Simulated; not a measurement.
# Molecular dynamics, with input and output: C2H5BCl2O (part 1 of 2)

System: C2H5BCl2O.
Method: RKS BLYP-d3bj/6-31G*.

The geometry comes from this level: PBE0-D4/def2-TZVP. Figures and captions count atoms from 1; the log counts them from 0 in places.

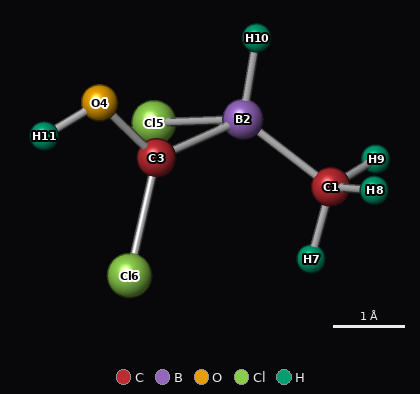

*The starting structure (ball-and-stick view, seen at an oblique angle; atoms are numbered from 1 in the order of the input).*

Input file:
```yaml
crystal:
  periodic: [false, false, false]
  atoms:
    - {symbol: C, position_ang: [0.371770, -1.268826, -0.941898]}
    - {symbol: B, position_ang: [0.003896, -0.533321, 0.409552]}
    - {symbol: C, position_ang: [-0.392656, 0.996838, 0.342944]}
    - {symbol: O, position_ang: [-1.144024, 1.555530, 1.227216]}
    - {symbol: Cl, position_ang: [1.574112, 0.121952, 1.364292]}
    - {symbol: Cl, position_ang: [0.150137, 2.052844, -0.891405]}
    - {symbol: H, position_ang: [1.037005, -0.689285, -1.587973]}
    - {symbol: H, position_ang: [-0.531409, -1.506746, -1.514409]}
    - {symbol: H, position_ang: [0.869207, -2.217713, -0.725819]}
    - {symbol: H, position_ang: [-0.708531, -1.090009, 1.201711]}
    - {symbol: H, position_ang: [-1.164207, 2.521836, 1.136389]}
basis:
  gaussian: {orbitals: "6-31G*"}
hamiltonian: {xc: {name: BLYP}, dispersion: d3bj}
md: {timestep: 2 fs, n_steps: 50, ensemble: nve, temperature: 500, initial_velocities: maxwell_boltzmann, seed: 245}
```

Run on 4 threads of AMD EPYC, 23 GiB of memory available, shared host.

Launch command:
```bash
dft run in.yaml --threads 4 --pin off --events-out ev --progress --plain --max-ram 10444MiB
```

Log:
```
Functional definition: BLYP
  name "BLYP"
  cite "Becke, Phys. Rev. A 38, 3098 (1988) doi:10.1103/PhysRevA.38.3098"
  cite "Lee, Yang & Parr, Phys. Rev. B 37, 785 (1988) doi:10.1103/PhysRevB.37.785"
  parameter beta = 0.0042
  parameter a = 0.04918
  parameter b = 0.132
  parameter c = 0.2533
  parameter d = 0.349
  exchange = b88_x(beta = beta)
  correlation = lyp_c(a = a, b = b, c = c, d = d)
1284 factors; their error is unknown
mean field evaluation 1: about -29911.2069 eV, gradient 6.5e1 eV
mean field evaluation 2: about -29882.9230 eV, gradient 1.2e2 eV
mean field evaluation 4: about -29920.6155 eV, gradient 9.8e0 eV
mean field evaluation 8: about -29920.8371 eV, gradient 1.5e-1 eV
mean field evaluation 16: about -29920.7654 eV, gradient 2.6e-3 eV
mean field -29920.76537612 eV, -1099.5678465491 hartree, gradient 5.3e-5 eV, S^2 0.000000; 0 other end points of the search recorded, 0 dependent functions left out
the calculation of the forces begins
reference -29920.76568387 eV, -1099.5678578587 hartree; 32, 32 occupied and 76, 76 virtual orbitals, 1284 factors
md step     0: t =     0.00 fs  T =   500.0 K  F+E_penalty+E_count = -29921.40136495 eV  E_kin = 0.581670 eV  conserved = -29920.81969495 eV  (30 SCF iters)
these checks for a lower state are left out or cut short: starts, cluster_reference, orbital_swaps, neighbouring_geometries, increment
1284 factors; their error is unknown
mean field -29920.46186986 eV, -1099.5566928999 hartree, gradient 7.4e-6 eV, S^2 0.000000; 0 other end points of the search recorded, 0 dependent functions left out
the calculation of the forces begins
reference -29920.46218141 eV, -1099.5567043491 hartree; 32, 32 occupied and 76, 76 virtual orbitals, 1284 factors
md step     1: t =     2.00 fs  T =   306.1 K  F+E_penalty+E_count = -29921.09478583 eV  E_kin = 0.356114 eV  conserved = -29920.73867152 eV  (31 SCF iters, 5 dispersion substeps)
[... from here on the SCF iterations and repeated set-up lines of each step are left out, up to the last step ...]
md step     2: t =     4.00 fs  T =   213.7 K  F+E_penalty+E_count = -29920.99622654 eV  E_kin = 0.248555 eV  conserved = -29920.74767165 eV  (31 SCF iters, 5 dispersion substeps)
md step     3: t =     6.00 fs  T =   309.2 K  F+E_penalty+E_count = -29921.14034388 eV  E_kin = 0.359682 eV  conserved = -29920.78066179 eV  (31 SCF iters, 5 dispersion substeps)
md step     4: t =     8.00 fs  T =   241.2 K  F+E_penalty+E_count = -29921.02413652 eV  E_kin = 0.280617 eV  conserved = -29920.74351944 eV  (31 SCF iters, 5 dispersion substeps)
md step     5: t =    10.00 fs  T =   341.2 K  F+E_penalty+E_count = -29921.20619140 eV  E_kin = 0.396940 eV  conserved = -29920.80925097 eV  (32 SCF iters, 5 dispersion substeps)
md step     6: t =    12.00 fs  T =   319.1 K  F+E_penalty+E_count = -29921.14451924 eV  E_kin = 0.371192 eV  conserved = -29920.77332690 eV  (32 SCF iters, 5 dispersion substeps)
md step     7: t =    14.00 fs  T =   217.0 K  F+E_penalty+E_count = -29921.01695094 eV  E_kin = 0.252468 eV  conserved = -29920.76448309 eV  (33 SCF iters, 5 dispersion substeps)
md step     8: t =    16.00 fs  T =   263.6 K  F+E_penalty+E_count = -29921.08127927 eV  E_kin = 0.306675 eV  conserved = -29920.77460392 eV  (33 SCF iters, 5 dispersion substeps)
md step     9: t =    18.00 fs  T =   263.6 K  F+E_penalty+E_count = -29921.09308935 eV  E_kin = 0.306683 eV  conserved = -29920.78640641 eV  (33 SCF iters, 5 dispersion substeps)
md step    10: t =    20.00 fs  T =   321.2 K  F+E_penalty+E_count = -29921.13195165 eV  E_kin = 0.373675 eV  conserved = -29920.75827620 eV  (34 SCF iters, 5 dispersion substeps)
md step    11: t =    22.00 fs  T =   401.0 K  F+E_penalty+E_count = -29921.24747012 eV  E_kin = 0.466446 eV  conserved = -29920.78102444 eV  (32 SCF iters, 5 dispersion substeps)
md step    12: t =    24.00 fs  T =   326.4 K  F+E_penalty+E_count = -29921.14110572 eV  E_kin = 0.379718 eV  conserved = -29920.76138810 eV  (33 SCF iters, 5 dispersion substeps)
md step    13: t =    26.00 fs  T =   305.7 K  F+E_penalty+E_count = -29921.12059566 eV  E_kin = 0.355654 eV  conserved = -29920.76494162 eV  (33 SCF iters, 5 dispersion substeps)
md step    14: t =    28.00 fs  T =   237.2 K  F+E_penalty+E_count = -29921.05083023 eV  E_kin = 0.275970 eV  conserved = -29920.77486005 eV  (33 SCF iters, 5 dispersion substeps)
md step    15: t =    30.00 fs  T =   166.3 K  F+E_penalty+E_count = -29920.91712441 eV  E_kin = 0.193508 eV  conserved = -29920.72361639 eV  (33 SCF iters, 5 dispersion substeps)
md step    16: t =    32.00 fs  T =   307.0 K  F+E_penalty+E_count = -29921.16540211 eV  E_kin = 0.357151 eV  conserved = -29920.80825112 eV  (33 SCF iters, 5 dispersion substeps)
md step    17: t =    34.00 fs  T =   305.0 K  F+E_penalty+E_count = -29921.11178019 eV  E_kin = 0.354831 eV  conserved = -29920.75694883 eV  (32 SCF iters, 5 dispersion substeps)
md step    18: t =    36.00 fs  T =   311.2 K  F+E_penalty+E_count = -29921.13041795 eV  E_kin = 0.362070 eV  conserved = -29920.76834804 eV  (33 SCF iters, 5 dispersion substeps)
md step    19: t =    38.00 fs  T =   321.4 K  F+E_penalty+E_count = -29921.14183222 eV  E_kin = 0.373859 eV  conserved = -29920.76797331 eV  (33 SCF iters, 5 dispersion substeps)
md step    20: t =    40.00 fs  T =   277.9 K  F+E_penalty+E_count = -29921.09407198 eV  E_kin = 0.323337 eV  conserved = -29920.77073449 eV  (33 SCF iters, 5 dispersion substeps)
md step    21: t =    42.00 fs  T =   304.5 K  F+E_penalty+E_count = -29921.13268185 eV  E_kin = 0.354189 eV  conserved = -29920.77849300 eV  (32 SCF iters, 5 dispersion substeps)
md step    22: t =    44.00 fs  T =   337.3 K  F+E_penalty+E_count = -29921.13883313 eV  E_kin = 0.392386 eV  conserved = -29920.74644736 eV  (32 SCF iters, 5 dispersion substeps)
md step    23: t =    46.00 fs  T =   333.9 K  F+E_penalty+E_count = -29921.16570804 eV  E_kin = 0.388382 eV  conserved = -29920.77732621 eV  (33 SCF iters, 5 dispersion substeps)
md step    24: t =    48.00 fs  T =   279.6 K  F+E_penalty+E_count = -29921.07435252 eV  E_kin = 0.325222 eV  conserved = -29920.74913101 eV  (32 SCF iters, 5 dispersion substeps)
md step    25: t =    50.00 fs  T =   262.6 K  F+E_penalty+E_count = -29921.08525160 eV  E_kin = 0.305516 eV  conserved = -29920.77973541 eV  (32 SCF iters, 5 dispersion substeps)
md step    26: t =    52.00 fs  T =   214.8 K  F+E_penalty+E_count = -29920.99201240 eV  E_kin = 0.249842 eV  conserved = -29920.74217067 eV  (32 SCF iters, 5 dispersion substeps)
md step    27: t =    54.00 fs  T =   215.8 K  F+E_penalty+E_count = -29921.00538935 eV  E_kin = 0.250999 eV  conserved = -29920.75439049 eV  (30 SCF iters, 5 dispersion substeps)
md step    28: t =    56.00 fs  T =   256.1 K  F+E_penalty+E_count = -29921.06921354 eV  E_kin = 0.297941 eV  conserved = -29920.77127298 eV  (32 SCF iters, 5 dispersion substeps)
md step    29: t =    58.00 fs  T =   297.3 K  F+E_penalty+E_count = -29921.10335761 eV  E_kin = 0.345825 eV  conserved = -29920.75753243 eV  (32 SCF iters, 5 dispersion substeps)
md step    30: t =    60.00 fs  T =   328.5 K  F+E_penalty+E_count = -29921.14647879 eV  E_kin = 0.382109 eV  conserved = -29920.76436958 eV  (31 SCF iters, 5 dispersion substeps)
md step    31: t =    62.00 fs  T =   349.3 K  F+E_penalty+E_count = -29921.16005467 eV  E_kin = 0.406352 eV  conserved = -29920.75370218 eV  (33 SCF iters, 5 dispersion substeps)
md step    32: t =    64.00 fs  T =   340.8 K  F+E_penalty+E_count = -29921.18443427 eV  E_kin = 0.396477 eV  conserved = -29920.78795753 eV  (33 SCF iters, 5 dispersion substeps)
md step    33: t =    66.00 fs  T =   313.7 K  F+E_penalty+E_count = -29921.12249182 eV  E_kin = 0.364953 eV  conserved = -29920.75753836 eV  (33 SCF iters, 5 dispersion substeps)
md step    34: t =    68.00 fs  T =   347.9 K  F+E_penalty+E_count = -29921.17367335 eV  E_kin = 0.404752 eV  conserved = -29920.76892128 eV  (33 SCF iters, 5 dispersion substeps)
md step    35: t =    70.00 fs  T =   323.2 K  F+E_penalty+E_count = -29921.13321057 eV  E_kin = 0.376011 eV  conserved = -29920.75719917 eV  (32 SCF iters, 5 dispersion substeps)
md step    36: t =    72.00 fs  T =   315.8 K  F+E_penalty+E_count = -29921.13707128 eV  E_kin = 0.367419 eV  conserved = -29920.76965250 eV  (33 SCF iters, 5 dispersion substeps)
md step    37: t =    74.00 fs  T =   279.1 K  F+E_penalty+E_count = -29921.10046688 eV  E_kin = 0.324737 eV  conserved = -29920.77572982 eV  (32 SCF iters, 5 dispersion substeps)
md step    38: t =    76.00 fs  T =   255.1 K  F+E_penalty+E_count = -29921.03184831 eV  E_kin = 0.296711 eV  conserved = -29920.73513747 eV  (32 SCF iters, 5 dispersion substeps)
md step    39: t =    78.00 fs  T =   310.5 K  F+E_penalty+E_count = -29921.13525809 eV  E_kin = 0.361223 eV  conserved = -29920.77403487 eV  (33 SCF iters, 5 dispersion substeps)
md step    40: t =    80.00 fs  T =   272.3 K  F+E_penalty+E_count = -29921.05404240 eV  E_kin = 0.316797 eV  conserved = -29920.73724493 eV  (32 SCF iters, 5 dispersion substeps)
md step    41: t =    82.00 fs  T =   337.6 K  F+E_penalty+E_count = -29921.16182381 eV  E_kin = 0.392733 eV  conserved = -29920.76909071 eV  (33 SCF iters, 5 dispersion substeps)
md step    42: t =    84.00 fs  T =   326.3 K  F+E_penalty+E_count = -29921.13742928 eV  E_kin = 0.379613 eV  conserved = -29920.75781666 eV  (32 SCF iters, 5 dispersion substeps)
md step    43: t =    86.00 fs  T =   245.6 K  F+E_penalty+E_count = -29921.02340066 eV  E_kin = 0.285678 eV  conserved = -29920.73772262 eV  (32 SCF iters, 5 dispersion substeps)
md step    44: t =    88.00 fs  T =   279.6 K  F+E_penalty+E_count = -29921.11142634 eV  E_kin = 0.325317 eV  conserved = -29920.78610928 eV  (32 SCF iters, 5 dispersion substeps)
md step    45: t =    90.00 fs  T =   230.4 K  F+E_penalty+E_count = -29921.02006964 eV  E_kin = 0.268022 eV  conserved = -29920.75204730 eV  (33 SCF iters, 5 dispersion substeps)
md step    46: t =    92.00 fs  T =   234.7 K  F+E_penalty+E_count = -29921.02671537 eV  E_kin = 0.273055 eV  conserved = -29920.75365999 eV  (33 SCF iters, 5 dispersion substeps)
md step    47: t =    94.00 fs  T =   329.9 K  F+E_penalty+E_count = -29921.15554684 eV  E_kin = 0.383797 eV  conserved = -29920.77174999 eV  (33 SCF iters, 5 dispersion substeps)
md step    48: t =    96.00 fs  T =   290.5 K  F+E_penalty+E_count = -29921.11355513 eV  E_kin = 0.337940 eV  conserved = -29920.77561484 eV  (32 SCF iters, 5 dispersion substeps)
md step    49: t =    98.00 fs  T =   291.6 K  F+E_penalty+E_count = -29921.10994919 eV  E_kin = 0.339243 eV  conserved = -29920.77070572 eV  (33 SCF iters, 5 dispersion substeps)
these checks for a lower state are left out or cut short: starts, cluster_reference, orbital_swaps, neighbouring_geometries, increment
1284 factors; their error is unknown
mean field evaluation 416: about -29920.5469 eV, gradient 7.8e-6 eV
mean field -29920.54687806 eV, -1099.5598168934 hartree, gradient 7.8e-6 eV, S^2 0.000000; 0 other end points of the search recorded, 0 dependent functions left out
the calculation of the forces begins
reference -29920.54719237 eV, -1099.5598284443 hartree; 32, 32 occupied and 76, 76 virtual orbitals, 1284 factors
1284 factors; their error is unknown
mean field -29920.54687805 eV, -1099.5598168934 hartree, gradient 1.3e-5 eV, S^2 0.000000; 1 other end points of the search recorded, 0 dependent functions left out
the calculation of the forces begins
reference -29920.54719237 eV, -1099.5598284443 hartree; 32, 32 occupied and 76, 76 virtual orbitals, 1284 factors
md step    50: t =   100.00 fs  T =   337.7 K  F+E_penalty+E_count = -29921.16813575 eV  E_kin = 0.392809 eV  conserved = -29920.77532652 eV  (32 SCF iters, 5 dispersion substeps)
```

Time and hardware: the run behind this (11 atoms in its input) needed 54 s (wall time) on 4 threads of AMD EPYC 7B13. The machine was shared, so the time is rough. The program was a development build.
